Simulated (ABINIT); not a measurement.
# Quasiparticle gap of LiBr (Fm-3m) in ABINIT

Aim: the G0W0 gap of LiBr (Fm-3m) on PBE with spin-orbit coupling, step by step.

Method: PBE and many-body steps on it, plane waves, in ABINIT 10.8.3.

**1. Starting point**

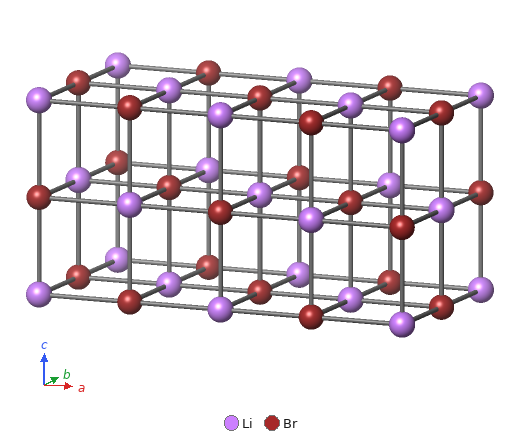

The starting structure, seen slightly off an axis (lithium purple, bromine red). 2×1×1 cells are drawn. This picture shows the conventional cell, with its axes. Some periodic images of atoms are drawn too.

The cell and positions come from the Crystallography Open Database and are kept as given unless a step says otherwise.

**2. Ground state**

This step: ABINIT 10.8.3; DFT, PBE with spin-orbit coupling, plane waves, norm-conserving pseudopotentials.

The ground-state density comes first.

run.abi

```
acell 3*1.0 Angstrom
rprim 
  0.000000000000 2.750650000000 2.750650000000
  2.750650000000 0.000000000000 2.750650000000
  2.750650000000 2.750650000000 0.000000000000
ntypat 2
znucl 3 35
natom 2
typat 1 2
xred 
  0.000000000000 0.000000000000 0.000000000000
  0.500000000000 0.500000000000 0.500000000000
pp_dirpath "pseudos"
pseudos "Li.upf, Br.upf"
ecut 33
nspinor 2
ngkpt 6 6 6
nshiftk 1
shiftk 0 0 0
kptopt 1
chksymbreak 0
nband 20
occopt 1
tolvrs 1e-10
nstep 60
prtwf 0
optforces 0
optstress 0
indata_prefix "in"
outdata_prefix "out"
tmpdata_prefix "tmp"
```

On the command line:

```bash
$ OMP_NUM_THREADS=1 mpirun -n 4 abinit run.abi > log
```

Numbers of over 12 decimals in the logs are rounded to 6 here.

The log of the run:

```text
.Version 10.8.3 of ABINIT. v10.8.2 released Aug 2026.

 Symmetries : space group Fm -3 m (#225); Bravais cF (face-center cubic)
================================================================================
 Values of the parameters that define the memory need of the present run
     intxc =       0    ionmov =       0      iscf =       7    lmnmax =      16
     lnmax =      16     mgfft =      40  mpssoang =       5    mqgrid =    3001
     natom =       2  nloc_mem =       1    nspden =       1   nspinor =       2
    nsppol =       1      nsym =      48    n1xccc =    2501    ntypat =       2
    occopt =       1   xclevel =       2
-    mband =          20        mffmem =           1         mkmem =           4
       mpw =        2637          nfft =       64000          nkpt =          16
================================================================================
  Rough estimation (10% accuracy) of disk space for files :
================================================================================

--------------------------------------------------------------------------------
------------- Echo of variables that govern the present computation ------------
--------------------------------------------------------------------------------
 -outvars: echo values of preprocessed input variables --------
            acell      1.8897261259E+00  1.8897261259E+00  1.8897261259E+00 Bohr

      chksymbreak           0
             ecut      3.30000000E+01 Hartree
-          fftalg         312

              ixc     -101130
              kpt      0.00000000E+00  0.00000000E+00  0.00000000E+00
                       1.66666667E-01  0.00000000E+00  0.00000000E+00
                       3.33333333E-01  0.00000000E+00  0.00000000E+00
                       5.00000000E-01  0.00000000E+00  0.00000000E+00
                       1.66666667E-01  1.66666667E-01  0.00000000E+00
                       3.33333333E-01  1.66666667E-01  0.00000000E+00
                       5.00000000E-01  1.66666667E-01  0.00000000E+00
                      -3.33333333E-01  1.66666667E-01  0.00000000E+00
                      -1.66666667E-01  1.66666667E-01  0.00000000E+00
   [... 5 further rows ...]
                      -3.33333333E-01  3.33333333E-01  1.66666667E-01
                      -3.33333333E-01  5.00000000E-01  1.66666667E-01
         kptrlatt        6    0    0      0    6    0      0    0    6
          kptrlen      4.41062819E+01
P           mkmem           4
            natom           2
            nband          20
            ngfft          40      40      40
             nkpt          16
          nspinor           2
            nstep          60
             nsym          48
           ntypat           2
              occ      1.000000  1.000000  1.000000  1.000000  1.000000  1.000000
                       1.000000  1.000000  1.000000  1.000000  0.000000  0.000000
                       0.000000  0.000000  0.000000  0.000000  0.000000  0.000000
                       0.000000  0.000000
        optforces           0
        optstress           0
            prtwf           0
            rprim      0.0000000000E+00  2.7506500000E+00  2.7506500000E+00
[...]
spgroup         225

           tolvrs      1.00000000E-10

             xred      0.0000000000E+00  0.0000000000E+00  0.0000000000E+00
[...]
znucl        3.00000   35.00000

================================================================================

 chkinp: Checking input parameters for consistency.

================================================================================
== DATASET  1 ==================================================================
-   mpi_nproc: 4, omp_nthreads: 1 (-1 if OMP is not activated)

--- !DatasetInfo
iteration_state: {dtset: 1, }
dimensions: {natom: 2, nkpt: 16, mband: 20, nsppol: 1, nspinor: 2, nspden: 1, mpw: 2637, }
cutoff_energies: {ecut:  33.0, pawecutdg:  -1.0, }
electrons: {nelect:   1.00000000E+01, charge:   0.00000000E+00, occopt:   1.00000000E+00, tsmear:   1.00000000E-02, }

 Real(R)+Recip(G) space primitive vectors, cartesian coordinates (Bohr,Bohr^-1):
 R(1)=  0.0000000  5.1979752  5.1979752  G(1)= -0.0961913  0.0961913  0.0961913
 R(2)=  5.1979752  0.0000000  5.1979752  G(2)=  0.0961913 -0.0961913  0.0961913
 R(3)=  5.1979752  5.1979752  0.0000000  G(3)=  0.0961913  0.0961913 -0.0961913
 Unit cell volume ucvol=  2.8088762E+02 bohr^3
 Angles (23,13,12)=  6.00000000E+01  6.00000000E+01  6.00000000E+01 degrees

 getcut: wavevector=  0.0000  0.0000  0.0000  ngfft=  40  40  40
         ecut(hartree)=     33.000   => boxcut(ratio)=   2.10421

--- Pseudopotential description ------------------------------------------------
- Li Generated using ONCVPSP code by D. R. Hamann
-  3.00000   3.00000  180418                  znucl, zion, pspdat
12 -101130 1 -1 1944                          pspcod,pspxc,lmax,lloc,mmax
     nproj     2     2     0     0
     spin-orbit psp
        nprojso     3     0     0
  pspatm : epsatm=    2.74388100
         --- l  ekb(1:nproj) -->
[...]
spin-orbit 1    0.001498   -0.000454    0.000195
 pspatm: atomic psp has been read  and splines computed

- Br Generated using ONCVPSP code by D. R. Hamann
- 35.00000   7.00000  180423                  znucl, zion, pspdat
12 -101130 2 -1 1110                          pspcod,pspxc,lmax,lloc,mmax
     nproj     2     3     3     0
     spin-orbit psp
        nprojso     4     4     0
  pspatm : epsatm=   11.65225461
         --- l  ekb(1:nproj) -->
             0    0.878030    8.455347
             1    5.296960    0.884184    0.010490
             2    2.601663    0.386433    0.000588
  spin-orbit 1    0.408712   -0.253934    0.061012   -0.000372
  spin-orbit 2    0.108928   -0.011508    0.005488   -0.000068
 pspatm: atomic psp has been read  and splines computed

   1.43961356E+02                                ecore*ucvol(ha*bohr**3)
--------------------------------------------------------------------------------

_setup2: Arith. and geom. avg. npw (full set) are    2543.153    2543.120

================================================================================

--- !BeginCycle
iteration_state: {dtset: 1, }
solver: {iscf: 7, nstep: 60, nline: 4, wfoptalg: 0, }
tolerances: {tolvrs: 1.00E-10, }

     iter   Etot(hartree)      deltaE(h)  residm     vres2
 ETOT  1  -23.038888059446    -2.304E+01 4.211E-02 1.987E+01
 ETOT  2  -23.052549601860    -1.366E-02 1.660E-03 9.074E-01
 ETOT  3  -23.052616872501    -6.727E-05 2.846E-04 7.269E-02
 ETOT  4  -23.052618803595    -1.931E-06 1.622E-03 3.027E-03
 ETOT  5  -23.052618907167    -1.036E-07 3.010E-05 5.318E-05
 ETOT  6  -23.052618908926    -1.759E-09 4.164E-04 1.061E-06
 ETOT  7  -23.052618908965    -3.873E-11 2.424E-05 1.271E-08
 ETOT  8  -23.052618908966    -9.379E-13 5.022E-05 4.804E-11

 At SCF step    8       vres2   =  4.80E-11 < tolvrs=  1.00E-10 =>converged.

--- !ResultsGS
iteration_state: {dtset: 1, }
comment   : Summary of ground state results
lattice_vectors:
- [  0.0000000,   5.1979752,   5.1979752, ]
- [  5.1979752,   0.0000000,   5.1979752, ]
- [  5.1979752,   5.1979752,   0.0000000, ]
lattice_lengths: [   7.35105,    7.35105,    7.35105, ]
lattice_angles: [ 60.000,  60.000,  60.000, ] # degrees, (23, 13, 12)
lattice_volume:   2.8088762E+02
convergence: {deltae: -9.379E-13, res2:  4.804E-11, residm:  5.022E-05, diffor:  0.000E+00, }
etotal    :  -2.30526189E+01
entropy   :   0.00000000E+00
fermie    :   2.94384141E-02
cartesian_stress_tensor: null
pressure_GPa: null
xred      :
- [  0.0000E+00,   0.0000E+00,   0.0000E+00, Li]
- [  5.0000E-01,   5.0000E-01,   5.0000E-01, Br]
cartesian_forces: null
force_length_stats: {min: null, max: null, mean: null, }

 Integrated electronic density in atomic spheres:
 ------------------------------------------------
 Atom  Sphere_radius  Integrated_density
    1        2.00000          2.15256819
    2        2.00000          4.27228199
================================================================================

 ----iterations are completed or convergence reached----

 Mean square residual over all n,k,spin=   29.241E-08; max=  50.218E-06
 reduced coordinates (array xred) for    2 atoms
       0.000000000000      0.000000000000      0.000000000000
       0.500000000000      0.500000000000      0.500000000000
 rms dE/dt=  0.0000E+00; max dE/dt=  0.0000E+00; dE/dt below (all hartree)
    1       0.000000000000      0.000000000000      0.000000000000
    2       0.000000000000      0.000000000000      0.000000000000

 cartesian coordinates (angstrom) at end:
    1      0.000000     0.000000     0.000000
    2      2.750650     2.750650     2.750650
 length scales=  1.889726125908  1.889726125908  1.889726125908 bohr
              =  1.000000000000  1.000000000000  1.000000000000 angstroms
 prteigrs : about to open file out_EIG
 Fermi (or HOMO) energy (hartree) =   0.02944   Average Vxc (hartree)=  -0.31328
 Eigenvalues (hartree) for nkpt=  16  k points:
 kpt#   1, nband= 20, wtk=  0.00463, kpt=  0.0000  0.0000  0.0000 (reduced coord)
  -1.60717   -1.60717   -0.47055   -0.47055    0.00944    0.00944    0.02944    0.02944
   0.02944    0.02944    0.20441    0.20441    0.40921    0.40921    0.40921    0.40921
   0.40973    0.40973    0.47251    0.47303
 prteigrs : prtvol=0 or 1, do not print more k-points.

--- !EnergyTerms
iteration_state     : {dtset: 1, }
comment             : Components of total free energy in Hartree
kinetic             :  9.59049978529474E+00
hartree             :  3.26681202836890E+00
xc                  : -6.90212440223476E+00
Ewald energy        : -1.49909710692420E+01
psp_core            :  5.12522967297319E-01
local_psp           : -1.20882916768373E+01
non_local_psp       : -2.44106654161287E+00
total_energy        : -2.30526189089660E+01
total_energy_eV     : -6.27293717113279E+02
band_energy         : -4.27307078661741E+00

== END DATASET(S) ==============================================================
================================================================================

 -outvars: echo values of variables after computation  --------
           etotal     -2.3052618909E+01
            nband          20
             nkpt          16
          spgroup         225
 [... the other variables as echoed above ...]

 Calculation completed.
```

It took 17 s on 4 MPI ranks of Arm Neoverse V1, shared host; peak memory 0.31 GiB; 68 s of CPU time.

Numbers from this step:

* total energy: -627.2937 eV
* gap: 4.761 eV
* k of the valence top: 0, 0, 0
* k of the conduction bottom: 0, 0, 0
* least direct gap: 4.761 eV

The gap is direct, at Γ.

**3. Bands along the symmetry lines**

The cheap functional maps the bands first; the places of the edges decide which points the dearer methods must see.

run.abi

```
acell 3*1.0 Angstrom
rprim 
  0.000000000000 2.750650000000 2.750650000000
  2.750650000000 0.000000000000 2.750650000000
  2.750650000000 2.750650000000 0.000000000000
ntypat 2
znucl 3 35
natom 2
typat 1 2
xred 
  0.000000000000 0.000000000000 0.000000000000
  0.500000000000 0.500000000000 0.500000000000
pp_dirpath "pseudos"
pseudos "Li.upf, Br.upf"
ecut 33
nspinor 2
iscf -2
irdden 1
kptopt 0
nkpt 26
kpt 
  0.00000000 0.00000000 0.00000000
  0.12500000 0.00000000 0.12500000
  0.25000000 0.00000000 0.25000000
  0.37500000 0.00000000 0.37500000
  0.50000000 0.00000000 0.50000000
  0.53125000 0.06250000 0.53125000
  0.56250000 0.12500000 0.56250000
  0.59375000 0.18750000 0.59375000
  0.62500000 0.25000000 0.62500000
  0.37500000 0.37500000 0.75000000
  0.28125000 0.28125000 0.56250000
  0.18750000 0.18750000 0.37500000
  0.09375000 0.09375000 0.18750000
  0.00000000 0.00000000 0.00000000
  0.12500000 0.12500000 0.12500000
  0.25000000 0.25000000 0.25000000
  0.37500000 0.37500000 0.37500000
  0.50000000 0.50000000 0.50000000
  0.50000000 0.43750000 0.56250000
  0.50000000 0.37500000 0.62500000
  0.50000000 0.31250000 0.68750000
  0.50000000 0.25000000 0.75000000
  0.50000000 0.18750000 0.68750000
  0.50000000 0.12500000 0.62500000
  0.50000000 0.06250000 0.56250000
  0.50000000 0.00000000 0.50000000
istwfk *1
nband 26
nbdbuf 6
tolwfr 1e-08
nstep 40
prtwf 0
prtvol 0
indata_prefix "in"
outdata_prefix "out"
tmpdata_prefix "tmp"
```

The log of the run:

```text
.Version 10.8.3 of ABINIT. v10.8.2 released Aug 2026.

 Symmetries : space group Fm -3 m (#225); Bravais cF (face-center cubic)
[... echo of the input left out ...]
== DATASET  1 ==================================================================
-   mpi_nproc: 4, omp_nthreads: 1 (-1 if OMP is not activated)

--- !DatasetInfo
iteration_state: {dtset: 1, }
dimensions: {natom: 2, nkpt: 26, mband: 26, nsppol: 1, nspinor: 2, nspden: 1, mpw: 2637, }
cutoff_energies: {ecut:  33.0, pawecutdg:  -1.0, }
electrons: {nelect:   1.00000000E+01, charge:   0.00000000E+00, occopt:   1.00000000E+00, tsmear:   1.00000000E-02, }

 Real(R)+Recip(G) space primitive vectors, cartesian coordinates (Bohr,Bohr^-1):
 R(1)=  0.0000000  5.1979752  5.1979752  G(1)= -0.0961913  0.0961913  0.0961913
 R(2)=  5.1979752  0.0000000  5.1979752  G(2)=  0.0961913 -0.0961913  0.0961913
 R(3)=  5.1979752  5.1979752  0.0000000  G(3)=  0.0961913  0.0961913 -0.0961913
 Unit cell volume ucvol=  2.8088762E+02 bohr^3
 Angles (23,13,12)=  6.00000000E+01  6.00000000E+01  6.00000000E+01 degrees

 getcut: wavevector=  0.0000  0.0000  0.0000  ngfft=  40  40  40
         ecut(hartree)=     33.000   => boxcut(ratio)=   2.10421

--- Pseudopotential description ------------------------------------------------
- Li Generated using ONCVPSP code by D. R. Hamann
-  3.00000   3.00000  180418                  znucl, zion, pspdat
12 -101130 1 -1 1944                          pspcod,pspxc,lmax,lloc,mmax
     nproj     2     2     0     0
     spin-orbit psp
        nprojso     3     0     0
  pspatm : epsatm=    2.74388100
         --- l  ekb(1:nproj) -->
             0   -4.951545   -1.544799
             1   -2.250662   -0.474686
  spin-orbit 1    0.001498   -0.000454    0.000195
 pspatm: atomic psp has been read  and splines computed

- Br Generated using ONCVPSP code by D. R. Hamann
- 35.00000   7.00000  180423                  znucl, zion, pspdat
12 -101130 2 -1 1110                          pspcod,pspxc,lmax,lloc,mmax
     nproj     2     3     3     0
     spin-orbit psp
        nprojso     4     4     0
  pspatm : epsatm=   11.65225461
         --- l  ekb(1:nproj) -->
             0    0.878030    8.455347
             1    5.296960    0.884184    0.010490
             2    2.601663    0.386433    0.000588
  spin-orbit 1    0.408712   -0.253934    0.061012   -0.000372
  spin-orbit 2    0.108928   -0.011508    0.005488   -0.000068
 pspatm: atomic psp has been read  and splines computed

--------------------------------------------------------------------------------

================================================================================
 prteigrs : about to open file out_EIG
 Non-SCF case, kpt    1 (  0.00000  0.00000  0.00000), residuals and eigenvalues=
  8.51E-10  6.14E-09  3.46E-09  3.41E-09  4.21E-09  8.47E-09  9.11E-10  2.01E-09
  3.45E-09  9.42E-09  1.59E-09  6.67E-09  3.49E-09  4.03E-09  7.98E-09  5.42E-09
[...]
6.70E-08  5.16E-07
[...]
Non-SCF case, kpt    3 (  0.25000  0.00000  0.25000), residuals and eigenvalues=
[...]
Non-SCF case, kpt   25 (  0.50000  0.06250  0.56250), residuals and eigenvalues=
[...]
Non-SCF case, kpt   26 (  0.50000  0.00000  0.50000), residuals and eigenvalues=
[...]
2.8456E-01  2.8456E-01  4.4880E-01  4.4880E-01  4.7822E-01  4.7822E-01
  4.8269E-01  4.8269E-01  6.0342E-01  6.0342E-01  6.6781E-01  6.6814E-01
[...]
--- !ResultsGS
iteration_state: {dtset: 1, }
comment   : Summary of ground state results
lattice_vectors:
- [  0.0000000,   5.1979752,   5.1979752, ]
- [  5.1979752,   0.0000000,   5.1979752, ]
- [  5.1979752,   5.1979752,   0.0000000, ]
lattice_lengths: [   7.35105,    7.35105,    7.35105, ]
lattice_angles: [ 60.000,  60.000,  60.000, ] # degrees, (23, 13, 12)
lattice_volume:   2.8088762E+02
convergence: {deltae:  0.000E+00, res2:  0.000E+00, residm:  9.980E-09, diffor:  0.000E+00, }
etotal    :  -2.30526189E+01
entropy   :   0.00000000E+00
fermie    :   2.94384141E-02
cartesian_stress_tensor: null
pressure_GPa: null
xred      :
- [  0.0000E+00,   0.0000E+00,   0.0000E+00, Li]
- [  5.0000E-01,   5.0000E-01,   5.0000E-01, Br]
cartesian_forces: null
force_length_stats: {min: null, max: null, mean: null, }

 Integrated electronic density in atomic spheres:
 ------------------------------------------------
 Atom  Sphere_radius  Integrated_density
    1        2.00000          2.15256819
    2        2.00000          4.27228199
================================================================================

 ----iterations are completed or convergence reached----

 Mean square residual over all n,k,spin=   41.098E-10; max=  99.796E-10
 reduced coordinates (array xred) for    2 atoms
       0.000000000000      0.000000000000      0.000000000000
       0.500000000000      0.500000000000      0.500000000000

 cartesian coordinates (angstrom) at end:
    1      0.000000     0.000000     0.000000
    2      2.750650     2.750650     2.750650
 length scales=  1.889726125908  1.889726125908  1.889726125908 bohr
              =  1.000000000000  1.000000000000  1.000000000000 angstroms
 prteigrs : about to open file out_EIG
 Eigenvalues (hartree) for nkpt=  26  k points:
 kpt#   1, nband= 26, wtk=  1.00000, kpt=  0.0000  0.0000  0.0000 (reduced coord)
[...]
kpt#   2, nband= 26, wtk=  1.00000, kpt=  0.1250  0.0000  0.1250 (reduced coord)
[...]
kpt#   3, nband= 26, wtk=  1.00000, kpt=  0.2500  0.0000  0.2500 (reduced coord)
[...]
kpt#  25, nband= 26, wtk=  1.00000, kpt=  0.5000  0.0625  0.5625 (reduced coord)
[...]
0.66872    0.66907
 kpt#  26, nband= 26, wtk=  1.00000, kpt=  0.5000  0.0000  0.5000 (reduced coord)
[...]
-0.01346   -0.01346    0.25239    0.25239    0.28456    0.28456    0.44880    0.44880
   0.47822    0.47822    0.48269    0.48269    0.60342    0.60342    0.66781    0.66814
   0.66871    0.66900

== END DATASET(S) ==============================================================
================================================================================

 -outvars: echo values of variables after computation  --------
            nband          26
             nkpt          26
          spgroup         225
 [... the other variables as echoed above ...]

 Calculation completed.
```

Wall time 18 s (4 MPI ranks); peak memory 0.31 GiB; 71 s of CPU time.

Numbers from this step:

```yaml
gap: 4.761 eV
k_of_the_valence_top: 0, 0, 0
k_of_the_conduction_bottom: 0, 0, 0
least_direct_gap: 4.761 eV
```

The gap is 4.761 eV, as in the run before at this level.

The electronic bands at the labelled points (eV, zero at the top of the highest filled band; v1 is the highest filled band, c1 the lowest empty one):

```
    point     v4     v3     v2     v1    c1    c2     c3     c4
        Γ   0.00   0.00   0.00   0.00  4.76  4.76  10.33  10.33
        X  -1.45  -1.45  -1.17  -1.17  6.07  6.07   6.94   6.94
        U  -2.01  -2.01  -1.01  -1.01  6.47  6.47   8.55   8.55
jump to K  -2.01  -2.01  -1.01  -1.01  6.47  6.47   8.55   8.55
        Γ   0.00   0.00   0.00   0.00  4.76  4.76  10.33  10.33
        L  -0.61  -0.61  -0.27  -0.27  5.45  5.45   7.93   7.93
        W  -2.19  -2.19  -1.29  -1.29  7.83  7.83   8.40   8.40
        X  -1.45  -1.45  -1.17  -1.17  6.07  6.07   6.94   6.94
```

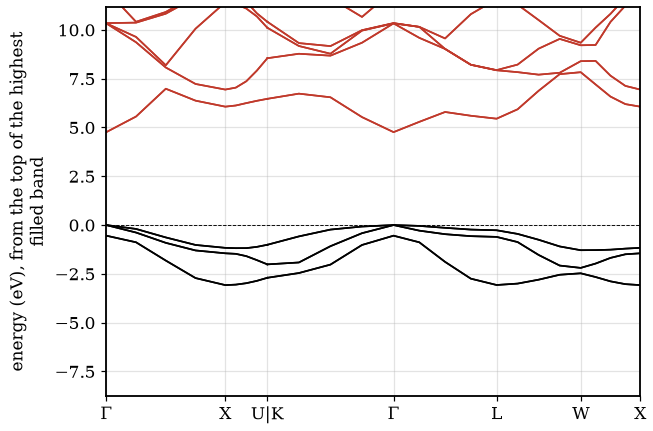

Electronic bands along the path; lines of filled and empty bands in two colours.

(Continued in part 2 of 2.)

[Paths, hosts, dates, memory and timing lines, banners, echoed tables and standing remarks are left out of the program output.]

[Logs are printed without paths, hosts, clocks, repeated set-up lines and the standing remarks that a program may print on its own settings, such as how far it seeks lower states.]

[Runs of the session that timed out or met a known fault of the program may be left out.]

[Hosts, paths, dates, database ids (printed as entryN), source tags and the programs' standing remarks are cut or masked in the printed files.]

[G0W0 gaps are taken among the corrected bands and points alone; a level outside them can change the order at an edge.]

[Where the unnamed code stands beside ABINIT at settings called matched, ABINIT's density can come from a denser mesh and the files from another edition; pairs whose starting gaps differed by over 0.03 eV were left out, so agreement reads better than it is.]
